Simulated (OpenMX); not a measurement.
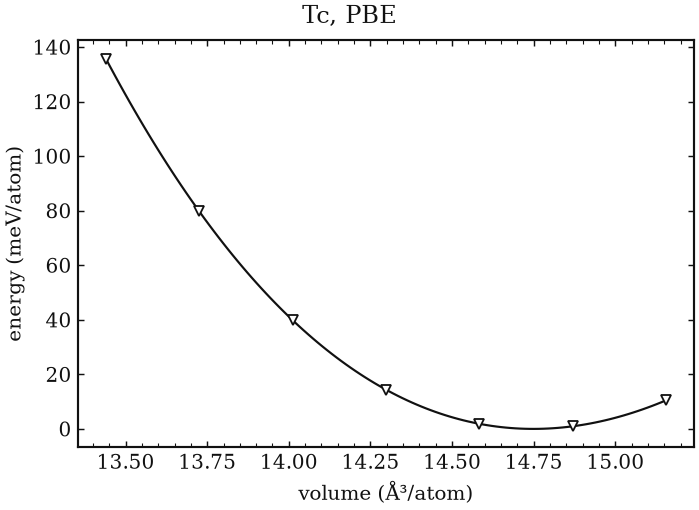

**Figure.** Energy against volume for Tc, space group P6_3/mmc (No. 194).

A third-order Birch–Murnaghan fit gives V0 = 14.75 Å³/atom, B0 = 315 GPa and B′ = 4.5. The energy is 136 meV/atom at volume 13.44 Å³/atom and 10 meV/atom at 15.16 Å³/atom; the lowest computed point is at volume 14.87 Å³/atom (1 meV/atom).

Computed with OpenMX 3.8.5: DFT in numerical atomic orbitals with pseudopotentials, no spin polarisation; energies at scaled volumes of the given cell, shape and fractions fixed, counted from the fit's minimum, third-order Birch-Murnaghan fit. Level: PBE.

| setting | value |
| --- | --- |
| k mesh | 11×11×7 |
| occupations | Fermi–Dirac |
| smearing width | 0.05 eV |
| potentials | OpenMX 2013 PBE set |
| program settings | basis quick, basis files Tc Tc7.0-s3p2d1, grid cutoff 5442.28 eV, grid points 28-28-54 |

Cell as given: a = 2.740 Å, b = 2.740 Å, c = 4.398 Å, α = 90.00°, β = 90.00°, γ = 120.00°; 2 atoms.

Note: shape and atomic fractions are frozen while scaling, which makes layered, chain and framework solids too stiff.

Cost: 7 of the runs behind this (PBE single point; inputs of 2 atoms) took 2 to 3 min of wall time each (median 2.6 min), on one thread of Intel Xeon Platinum 8375C (Ice Lake). Launch command: `openmx Tc.dat -nt 1 > Tc.std`. The hosts were shared with other jobs, which can slow a run.
